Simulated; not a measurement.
**Run report: CoCl2, single-point calculation (part 1 of 2)**

System: CoCl2 (slab, 3 atoms in the cell).
Method: DFT LDA, scalar-relativistic, plane waves, PAW, spin-polarised.

The structure derives from an entry of the Crystallography Open Database. Figures and captions count atoms from 1; the log counts them from 0 in places.

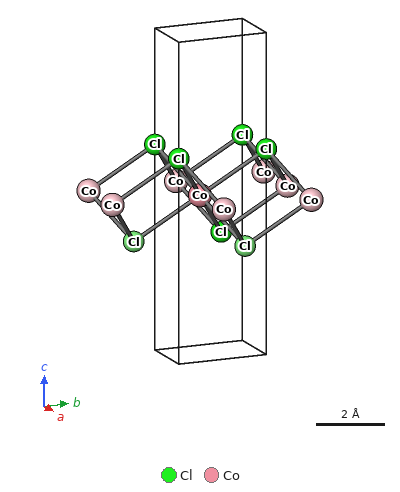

Fig. 1: The input geometry (ball-and-stick view of the cell of the calculation, with the vacuum cut short, seen slightly off an axis; neighbours outside the cell are drawn fainter).

### Input
```yaml
crystal:
  lattice:
    - [3.5003602498, 0.0, 0.0]
    - [-1.7501801249, 3.0314008987, 0.0]
    - [0.0, 0.0, 31.3475631071]
  atoms:
    - { symbol: Cl, position: [0.3333333333, 0.6666666667, 0.4572764581], spin: 0.2 }
    - { symbol: Co, position: [0.6666666667, 0.3333333333, 0.5], spin: 2.75 }
    - { symbol: Cl, position: [0.0, 0.0, 0.5427235419], spin: 0.2 }
  periodic: [true, true, false]
basis:
  ecutwfc: 420
kpoints:
  mp_grid: { grid: [12, 12, 1] }
  band_path:
    path:
      - [0.0, 0.0, 0.0]
      - [0.05, 0.0, 0.0]
      - [0.1, 0.0, 0.0]
      - [0.15, 0.0, 0.0]
      - [0.2, 0.0, 0.0]
      - [0.25, 0.0, 0.0]
      - [0.3, 0.0, 0.0]
      - [0.35, 0.0, 0.0]
      - [0.4, 0.0, 0.0]
      - [0.45, 0.0, 0.0]
      - [0.5, 0.0, 0.0]
      - [0.4833333333, 0.0333333333, 0.0]
      - [0.4666666667, 0.0666666667, 0.0]
      - [0.45, 0.1, 0.0]
      - [0.4333333333, 0.1333333333, 0.0]
      - [0.4166666667, 0.1666666667, 0.0]
      - [0.4, 0.2, 0.0]
      - [0.3833333333, 0.2333333333, 0.0]
      - [0.3666666667, 0.2666666667, 0.0]
      - [0.35, 0.3, 0.0]
      - [0.3333333333, 0.3333333333, 0.0]
      - [0.3, 0.3, 0.0]
      - [0.2666666667, 0.2666666667, 0.0]
      - [0.2333333333, 0.2333333333, 0.0]
      - [0.2, 0.2, 0.0]
      - [0.1666666667, 0.1666666667, 0.0]
      - [0.1333333333, 0.1333333333, 0.0]
      - [0.1, 0.1, 0.0]
      - [0.0666666667, 0.0666666667, 0.0]
      - [0.0333333333, 0.0333333333, 0.0]
      - [0.0, 0.5, 0.0]
    npoints: 1
hamiltonian:
  xc: lda
scf:
  occupations: { method: gaussian, width: 0.02 }
  n_extra_bands: 6
output:
  forces: true
  stress: true
  eigenvalues: true
  populations: true
  write_density: true
  write_potential: true
  elf: true
  volumetric_format: npy
magnetization:
  spin_polarized: true
```

Run on 1 thread of Intel Xeon @ 2.70GHz, 189 GiB of memory available, shared host.

Command:
```bash
dft run input.yaml --threads 1 --pin off --max-ram 2560MiB --backend cpu --events-out ev --progress --plain --runs-dir out
```

### The program's output
```
scf.n_extra_bands = 6 over 16 filled bands (N_el = 31.0): the run solves 22 bands
Engine: dft, x86_64-unknown-linux-gnu
Pseudopotentials: kind: paw
Pseudopotential: Cl, paw, valence charge 7, recommended cutoff 420 eV (normal), Cl.paw
Pseudopotential: Co, paw, valence charge 17, recommended cutoff 420 eV (normal), Co.paw
Functional definition: SPW92
  exchange = slater_x
  correlation = pw_c
Crystal: 3 atoms, lattice volume = 332.629 Å³
Basis set: ecut = 420 eV, 6483 PW (Γ)
Bands: 22, of which v1, the nominal top of the filled ones, is band 16 counted from 1 (15 counted from 0)
Symmetry: 12 space group operations
Space group: P-3m1 (ITA 164), of the structure as read, at distance tolerance 6.9e-5 Å
Magnetic group: BNS 164.85 (UNI 1315), of the structure as read, at distance tolerance 6.9e-5 Å
k-points: 19 of 144
Non-local potential: Cl, projectors of the file, l = 0: 2, l = 1: 2, l = 2: 2
Non-local potential: Co, projectors of the file, l = 0: 3, l = 1: 2, l = 2: 3, l = 3: 1
PAW form: soft (Blöchl's): semilocal exchange-correlation on the pseudo side does not see the compensation charge
PAW frozen core: Cl, regenerated for the run's functional, and the local potential with it (the file was generated under x = pbe(κ = 0.804, μ = 0.2195149727645171), c = pbe(β = 0.06672455060314922))
PAW frozen core: Co, regenerated for the run's functional, and the local potential with it (the file was generated under x = pbe(κ = 0.804, μ = 0.2195149727645171), c = pbe(β = 0.06672455060314922))
PAW one-centre angular grid: Cl, 110 points (default); XC on 64 Gauss nodes
PAW one-centre angular grid: Co, 590 points (default); XC on 64 Gauss nodes
Initial density: superposition of atomic densities (neutral atoms: chi_scale 0, normalization atom)
Starting moments: Σ|m| = 3.15 μB on 3 of 3 sites
Initial wavefunctions: pseudopotential atomic-orbital guess
Functional: x = slater, c = lda
iter 1 solved again at ethr=8.31e-4 eV; its pass at ethr=3.10e-3 eV (dr2=2.58e-1 eV) is discarded
SCF iter   1: F=—  HF=-7150.982602 eV  |F-HF|=—  |Δ(HF+E_count)|=         —  Δρ=1.07e-2 (↑6.37e-3 ↓1.07e-2)  dr2=2.60e-1  dr2_m=1.21e-1  M=3.000 μB ∫|m|=3.009 μB  β_m=0.30  ethr=8.31e-4  ⟨swp⟩=1.7  Hψ=8785  notcnv=0
Mixer restart at iter 1: flushing history
preconditioner: auto → LDOS  [metal: Δε(μ)=0.002 eV  Ē_g=10.561 eV  σ=0.020 eV  W_gap=0.07  n_scr=18 (ndim 8)  ℏωp=9.8 eV  f_vac=0.798  D(μ)=18.39/eV (n_scr^D=168)]
spin=Collinear: LDOS preconditioning applied to the charge; magnetization (m = ρ↑ − ρ↓) channel mixes plain (no charge-response kernel on spin).
SCF iter   2: F=—  HF=-7151.548105 eV  |F-HF|=—  |Δ(HF+E_count)|=   5.66e-1  Δρ=8.16e-3 (↑2.92e-3 ↓8.16e-3)  dr2=7.86e-2  dr2_m=5.94e-2  M=3.000 μB ∫|m|=3.011 μB  β_m=0.48  ethr=8.31e-4  ⟨swp⟩=4.7  Hψ=1937  notcnv=0  defer=13
SCF iter   3: F=—  HF=-7152.073184 eV  |F-HF|=—  |Δ(HF+E_count)|=   5.25e-1  Δρ=3.76e-3 (↑3.23e-3 ↓3.76e-3)  dr2=8.54e-2  dr2_m=6.67e-3  M=3.000 μB ∫|m|=3.016 μB  β_m=0.63  ethr=2.54e-4  ⟨swp⟩=4.0  Hψ=2171  notcnv=0  defer=68
SCF iter   4: F=—  HF=-7152.101198 eV  |F-HF|=—  |Δ(HF+E_count)|=   2.80e-2  Δρ=1.70e-3 (↑1.70e-3 ↓1.27e-3)  dr2=2.24e-2  dr2_m=1.27e-3  M=3.000 μB ∫|m|=3.017 μB  β_m=0.70  ethr=2.54e-4  ⟨swp⟩=2.2  Hψ=1064  notcnv=0  defer=68
SCF iter   5: F=—  HF=-7152.103786 eV  |F-HF|=—  |Δ(HF+E_count)|=   2.59e-3  Δρ=2.71e-4 (↑2.65e-4 ↓2.71e-4)  dr2=5.35e-4  dr2_m=4.10e-5  M=3.000 μB ∫|m|=3.018 μB  β_m=0.65  ethr=7.24e-5  ⟨swp⟩=3.2  Hψ=1510  notcnv=0  defer=68
SCF iter   6: F=—  HF=-7152.104289 eV  |F-HF|=—  |Δ(HF+E_count)|=   5.03e-4  Δρ=1.87e-4 (↑1.87e-4 ↓1.08e-4)  dr2=1.22e-4  dr2_m=1.15e-5  M=3.000 μB ∫|m|=3.019 μB  β_m=0.62  ethr=1.73e-6  ⟨swp⟩=3.1  Hψ=2075  notcnv=0  defer=70
SCF iter   7: F=—  HF=-7152.104361 eV  |F-HF|=—  |Δ(HF+E_count)|=   7.21e-5  Δρ=4.38e-5 (↑4.38e-5 ↓4.05e-5)  dr2=4.07e-6  dr2_m=3.51e-6  M=3.000 μB ∫|m|=3.019 μB  β_m=0.72  ethr=3.95e-7  ⟨swp⟩=3.2  Hψ=1656  notcnv=0  defer=70
SCF iter   8: F=—  HF=-7152.104392 eV  |F-HF|=—  |Δ(HF+E_count)|=   3.11e-5  Δρ=3.34e-5 (↑3.34e-5 ↓1.88e-5)  dr2=5.27e-6  dr2_m=3.49e-7  M=3.000 μB ∫|m|=3.019 μB  β_m=0.69  ethr=1.31e-8  ⟨swp⟩=3.3  Hψ=1762  notcnv=0  defer=70
SCF iter   9: F=—  HF=-7152.104394 eV  |F-HF|=—  |Δ(HF+E_count)|=   1.84e-6  Δρ=7.65e-6 (↑7.65e-6 ↓6.06e-6)  dr2=3.19e-7  dr2_m=1.10e-8  M=3.000 μB ∫|m|=3.019 μB  β_m=0.72  ethr=1.31e-8  ⟨swp⟩=2.3  Hψ=1125  notcnv=0  defer=70
iter 10 did not close the SCF: its close was put off for the exchange–correlation potential of the local minority spin (scf_convergence_deferred on its scf_iter line)
SCF iter  10: F=-7152.104394 eV  HF=-7152.104394 eV  |F-HF|=1.88e-8  |Δ(HF+E_count)|=   1.36e-7  Δρ=6.99e-6 (↑3.07e-6 ↓6.99e-6)  dr2=8.27e-8  dr2_m=3.26e-8  M=3.000 μB ∫|m|=3.019 μB  β_m=0.60  ethr=3.23e-10  ⟨swp⟩=20.6  Hψ=8546  notcnv=0
iter 11 met the thresholds in force, and the SCF goes on: an eigenvalue changes by 8.28 meV, over its tolerance of 1.00 meV (output.eigenvalues, Limitations)
SCF iter  11: F=-7152.104394 eV  HF=-7152.104394 eV  |F-HF|=4.42e-9  |Δ(HF+E_count)|=   5.68e-8  Δρ=3.84e-6 (↑1.02e-6 ↓3.84e-6)  dr2=1.61e-8  dr2_m=1.07e-8  M=3.000 μB ∫|m|=3.019 μB  β_m=0.80  ethr=2.67e-10  ⟨swp⟩=11.0  Hψ=6466  notcnv=0
iter 12 met the thresholds in force, and the SCF goes on: an eigenvalue changes by 1.08 meV, over its tolerance of 1.00 meV (output.eigenvalues, Limitations)
SCF iter  12: F=-7152.104394 eV  HF=-7152.104394 eV  |F-HF|=2.26e-10  |Δ(HF+E_count)|=   1.33e-8  Δρ=3.60e-7 (↑8.97e-8 ↓3.60e-7)  dr2=1.45e-10  dr2_m=1.08e-10  M=3.000 μB ∫|m|=3.019 μB  β_m=1.00  ethr=5.19e-11  ⟨swp⟩=9.6  Hψ=5822  notcnv=0
Mixer restart at iter 12: flushing history
iter 13 met the thresholds in force, and the SCF goes on: an eigenvalue changes by 6.64 meV, over its tolerance of 1.00 meV (output.eigenvalues, Limitations)
SCF iter  13: F=-7152.104394 eV  HF=-7152.104394 eV  |F-HF|=2.72e-9  |Δ(HF+E_count)|=  7.82e-10  Δρ=7.00e-7 (↑3.05e-7 ↓7.00e-7)  dr2=2.85e-9  dr2_m=1.34e-10  M=3.000 μB ∫|m|=3.019 μB  β_m=1.00  ethr=1.00e-12  ⟨swp⟩=7.8  Hψ=5288  notcnv=0  κ⁻¹=1.0e0(r=1)
SCF iter  14: F=-7152.104394 eV  HF=-7152.104394 eV  |F-HF|=1.91e-11  |Δ(HF+E_count)|=  4.20e-10  Δρ=5.80e-8 (↑5.80e-8 ↓4.48e-8)  dr2=1.17e-11  dr2_m=2.18e-12  M=3.000 μB ∫|m|=3.019 μB  ethr=1.00e-12  ⟨swp⟩=7.0  Hψ=5112  notcnv=0
SCF 1 converged in 14 iterations: F = -7152.104394 eV  dr2 = 1.17e-11
  greatest PAW one-centre occupation: 1.004 electrons in one spin orbital (limit 2), on the Co atom at site 1 (counted from 0), in its partial waves of l = 1
```

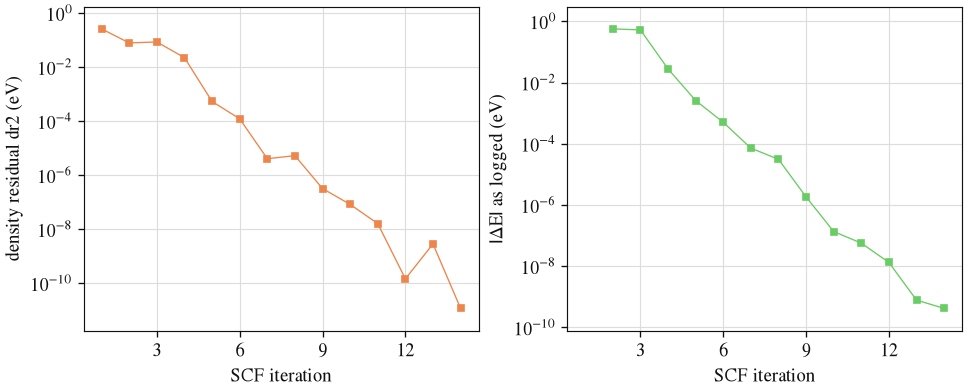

Fig. 2: Convergence of the self-consistent field: density residual dr2 and size of the energy change against the SCF iteration. The residual comes down, with one marked jump up, by a factor of about 20, at step 13.

```
WARN: The output density's exchange-correlation potential varies sharply where the density is thin. Do not read a vacuum level from v_tot or v_xc, or from such a field of the output density. On a cell that repeats whose density bears no net charge and no dipole along the vacuum's axis use v_es (v_loc + v_h of the components); under efield.dipole_correction with no amplitude use v_es + v_field, which holds any external_charges[].barrier, or the levels of the report's work_function block, which leave it out; under a non-zero efield.amplitude the vacuum is tilted and has no level; on a cell that repeats and bears such a dipole with no correction it is tilted too, and efield.dipole_correction with no amplitude gives each side of its ramp a level where efield: is served; in a cell that repeats whose density bears a net charge (total_charge, or a fill off its count) it is curved and has none; of a slab under crystal.periodic whose density bears no net charge use v_es, which has a level on each side, short of where the two are joined; of another it falls or rises all the way out and has none; of a slab beside external_charges read slab_vacuum_level instead, which it has where they leave it neutral. The grid or the basis barely resolves most such structure, and the values can differ between equally converged runs; as a rule a tighter scf.convergence.dr2_threshold does not remove it. Where the density itself ripples (under the LDA too) a higher basis.ecutwfc lessens it. The files hold the spikes' plane waves up to the density's cutoff. Files: v_tot_of_output_density and the like, and their columns of v_z.tsv (output.write_potential); v_xc_of_output_density and the like, and their columns of v_comp_z.tsv (output.write_potential_components). Measured: with its Gaussian average of σ = 0.25 Å subtracted twice, the exchange-correlation potential is over 0.1 eV at 44 of the grid points where the equally averaged density (valence and model cores) is under 1e-3 e/Å³, and 0.313 eV at the most among them, at an averaged density of 1.5e-5 e/Å³. The input density's (outcome.potential() and, of a run that writes arrays, v_tot and v_xc) is over 0.1 eV, so measured, at 44 points of its own thin density, 0.313 eV at the most. See output.write_potential in the manual, Limitations
NSCF: frozen V_eff on 31 k-points
SCF converged after 14 iterations
an eigenvalue changed by more than its tolerance at an iteration that met the thresholds in force, so the SCF went on 3 times, its first undamped step at iteration 12: the last check found none over its tolerance
Magnetization: 3.0000 μB (17.0000 up, 14.0000 down)
Absolute magnetization: 3.0192 μB (∫|ρ↑−ρ↓|, with the PAW one-centre terms)
Spin contamination: 0.0081 ħ² per cell (⟨S²⟩ above its minimum at these occupations)
Per-site moments (μB) at R_I (Å): [(0.20416413142848291, 1.000075773595379), (2.443570626869891, 1.000075773595379), (0.20416413142848253, 1.000075773595379)]
```

The run behind this (3 atoms in its input) needed 64 s on one thread of Intel Xeon at 2.7 GHz. The machine was shared, and the program was a development build.
